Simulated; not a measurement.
# GeH3F (singlet): correlated methods under varied settings at distance Ge1–F2 = 1.742 Å

What do other methods and options give for GeH3F (singlet) at this geometry, and how long do they take?

Computed with an electronic-structure code, Gaussian basis. Level: the settings change from run to run.

36 further runs of the same task are left out: 7 for a known fault of the program, 1 for a mislabelled method, 26 that didn't finish, 2 set aside as unsound or not needed.

## Step 1: What is computed

The geometry derives from a PBE0/def2-TZVP stationary point (not a proven minimum). One bond is set to the value named and the two fragments are kept rigid. No spin-orbit coupling is included. The filled d shell of Ge may be among the frozen orbitals whatever the setting's name suggests; the logs give the count.

5 atoms, charge 0, spin multiplicity 1.

Atoms are counted from 1 here; the program's logs count them from 0.

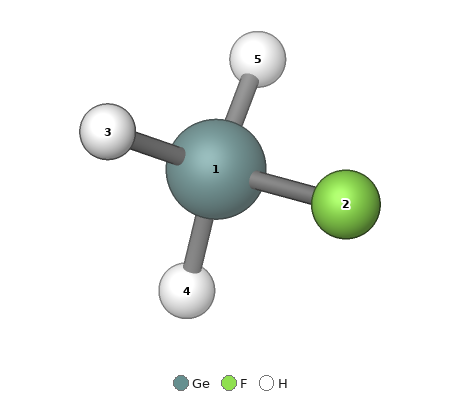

The geometry (germanium teal, fluorine green, hydrogen white); atoms are numbered from 1 in the order of the file.

## Step 2: MP2 on UHF/cc-pVDZ

Contents of in.yaml:

```yaml
crystal:
  periodic: [false, false, false]
  atoms:
    - {symbol: Ge, position_ang: [-0.335893, -0.002403, 0.001544]}
    - {symbol: F, position_ang: [1.406007, 0.010057, -0.006463]}
    - {symbol: H, position_ang: [-0.775318, 1.466462, 0.004484]}
    - {symbol: H, position_ang: [-0.753666, -0.742234, 1.277782]}
    - {symbol: H, position_ang: [-0.765397, -0.740640, -1.271719]}
basis:
  gaussian: {orbitals: cc-pVDZ}
magnetization: {spin_polarized: true, initial_magnetization: 0}
correlation: {method: mp2, electrons: outside_noble_gas}
```

Command:

```sh
> dft run in.yaml --threads 1 --pin off --events-out ev --progress --plain --max-ram 2393MiB
```

Standard output:

```text
Functional definition: HF
  name "HF"
  cite "Fock, Z. Phys. 61, 126 (1930) doi:10.1007/BF01340294"
  parent pbe
  exchange = exact_x
  correlation = 0
584 factors; integrals over basis functions are off by at most 9.2e-4 eV
mean field evaluation 1: about -59225.2661 eV, gradient 1.9e1 eV
mean field evaluation 2: about -59225.2703 eV, gradient 1.9e1 eV
mean field evaluation 4: about -59226.7465 eV, gradient 1.1e0 eV
mean field evaluation 8: about -59226.7570 eV, gradient 2.9e-4 eV
mean field -59226.75699364 eV, -2176.5431741785 hartree, gradient 1.9e-6 eV, S^2 0.000000; 0 other end points of the search recorded, 0 dependent functions left out
15 core orbitals not correlated: weight in the atoms' cores, before any rotation towards them, 0.953 or more for the frozen orbitals, at most 0.046 for the correlated occupied ones
reference -59226.75699364 eV, -2176.5431741785 hartree; 7, 7 occupied and 34, 34 virtual orbitals, 584 factors
second order -7.94340147 eV of doubles, -0.00000000 eV of singles
Total energy: -59234.70039510 eV, -2176.8350887981 hartree
```

Run time: 0.51 s. Hardware: 1 thread of Intel Xeon 6975P-C, shared host.

From the report: ⟨S²⟩ of the determinant 0.000 (pure singlet: 0.00).

## Step 3: NEVPT2(2,4)/cc-pVDZ

Edit in.yaml of step 2 so:

```diff
@@ -10,3 +10,2 @@
   gaussian: {orbitals: cc-pVDZ}
-magnetization: {spin_polarized: true, initial_magnetization: 0}
-correlation: {method: mp2, electrons: outside_noble_gas}
+correlation: {method: sc_nevpt2, electrons: outside_noble_gas, active_space: {window: {electrons: 2, orbitals: 4}, states: [{multiplicity: 1, weights: [0.5, 1]}], root: 1}}
```

Same command.

Standard output, cut to the lines that bear on the results:

```text
Functional definition: HF
  name "HF"
  cite "Fock, Z. Phys. 61, 126 (1930) doi:10.1007/BF01340294"
  parent pbe
[...]
1078 factors; integrals over basis functions are off by at most 2.2e-7 eV
[...]
mean field -59226.75735808 eV, -2176.5431875715 hartree, gradient 4.8e-6 eV, S^2 0.000000; 0 other end points of the search recorded, 0 dependent functions left out
reference -59226.75735808 eV, -2176.5431875715 hartree; 22, 22 occupied and 34, 34 virtual orbitals, 1078 factors
state -59227.08565341 eV, -2176.5552522023 hartree
state -59217.62761961 eV, -2176.2076758709 hartree
state -59227.08565341 eV, -2176.5552522023 hartree; corrected -59234.79389598 eV, -2176.8385248920 hartree
state -59217.62761961 eV, -2176.2076758709 hartree; corrected -59225.78592058 eV, -2176.5074879018 hartree
state -59226.36368330 eV, -2176.5287202901 hartree
state -59217.82699692 eV, -2176.2150028520 hartree
state -59226.36368330 eV, -2176.5287202901 hartree; corrected -59234.27973661 eV, -2176.8196298837 hartree
state -59217.82699692 eV, -2176.2150028520 hartree; corrected -59225.00731409 eV, -2176.4788746409 hartree
state -59227.08565341 eV, -2176.5552522023 hartree; corrected -59234.79389598 eV, -2176.8385248920 hartree
state -59217.62761961 eV, -2176.2076758709 hartree; corrected -59225.78592058 eV, -2176.5074879018 hartree
Total energy: -59225.78592058 eV, -2176.5074879018 hartree
```

Wall time 11 s (1 thread of Intel Xeon 6975P-C, shared host).

From the report: 16 determinants; active occupations (of the averaged states) 1.31, 0.67, 0.02, 0.00.

## Step 4: CCSD on RHF/def2-SVPD

Edit in.yaml of step 3 so:

```diff
@@ -9,3 +9,6 @@
 basis:
-  gaussian: {orbitals: cc-pVDZ}
-correlation: {method: sc_nevpt2, electrons: outside_noble_gas, active_space: {window: {electrons: 2, orbitals: 4}, states: [{multiplicity: 1, weights: [0.5, 1]}], root: 1}}
+  gaussian: {orbitals: def2-SVPD}
+magnetization: {spin_polarized: false}
+correlation: {method: ccsd, electrons: outside_noble_gas}
+scf: {lower_state_search: off}
+output: {forces: true}
```

Launched as before.

Standard output, cut to the lines that bear on the results:

```text
Functional definition: HF
  name "HF"
  cite "Fock, Z. Phys. 61, 126 (1930) doi:10.1007/BF01340294"
  parent pbe
[...]
826 factors; integrals over basis functions are off by at most 1.3e-3 eV
[...]
mean field -59218.48778986 eV, -2176.2392865448 hartree, gradient 1.1e-6 eV, S^2 0.000000; 0 other end points of the search recorded, 0 dependent functions left out
15 core orbitals not correlated: weight in the atoms' cores, before any rotation towards them, 0.954 or more for the frozen orbitals, at most 0.045 for the correlated occupied ones
reference -59218.48778986 eV, -2176.2392865448 hartree; 7, 7 occupied and 63, 63 virtual orbitals, 826 factors
second order -8.36184765 eV of doubles, -0.00000000 eV of singles
cycle   1  -8.64831527 eV  change   -2.9e-1 eV  update   8.3e-2
[...]
cycle   9  -8.98167833 eV  change    1.2e-6 eV  update   7.1e-6
[...]
Total energy: -59227.46946820 eV, -2176.5693571355 hartree
Atom 0 at    -0.335893    -0.002403     0.001544 Å, force    -0.615991    -0.004402     0.002832 eV/Å
Atom 1 at     1.406007     0.010057    -0.006463 Å, force     0.698445     0.004996    -0.003211 eV/Å
Atom 2 at    -0.775318     1.466462     0.004484 Å, force    -0.027806     0.044742     0.000156 eV/Å
Atom 3 at    -0.753666    -0.742234     1.277782 Å, force    -0.027145    -0.022692     0.039031 eV/Å
Atom 4 at    -0.765397    -0.740640    -1.271719 Å, force    -0.027503    -0.022643    -0.038808 eV/Å
Dipole moment:    -0.476873    -0.003411     0.002192 e Å
Checks for a lower state left out: starts, cluster_reference, orbital_swaps, neighbouring_geometries, increment
```

Wall time 3.6 s (1 thread of Intel Xeon 6975P-C, shared host).

From the report: correlation -8.9817 eV; T1 0.014; largest double amplitude 0.03.

## Step 5: All runs side by side

Where basis and cores are those of an earlier RCCSDT(Q)/cc-pVDZ run (-59235.5030 eV), and the state is the same kind, the miss against it is given.

| level | correlated | functions | energy (eV) | from RCCSDT(Q) (meV) | time |
| --- | --- | --- | --- | --- | --- |
| MP2 on UHF/cc-pVDZ | outside noble gas | 56 | -59234.7004 | 802.6 | 0.51 s |
| NEVPT2(2,4)/cc-pVDZ (excited root 1 of an average) | outside noble gas | 56 | -59225.7859 |  | 11 s |
| CCSD on RHF/def2-SVPD | outside noble gas | 85 | -59227.4695 |  | 3.6 s |

## Step 6: Outcome

| quantity | value |
| --- | --- |
| runs | 3 |
| quickest | MP2 on UHF/cc-pVDZ, 0.51 s |
| slowest | NEVPT2(2,4)/cc-pVDZ (excited root 1 of an average), 11 s |

Total energies in different bases, with other cores or another treatment of relativity can't be set against each other. NEVPT2(2,4)/cc-pVDZ (excited root 1 of an average) took 21 times as long as MP2 on UHF/cc-pVDZ; the jobs differ in more than the method.
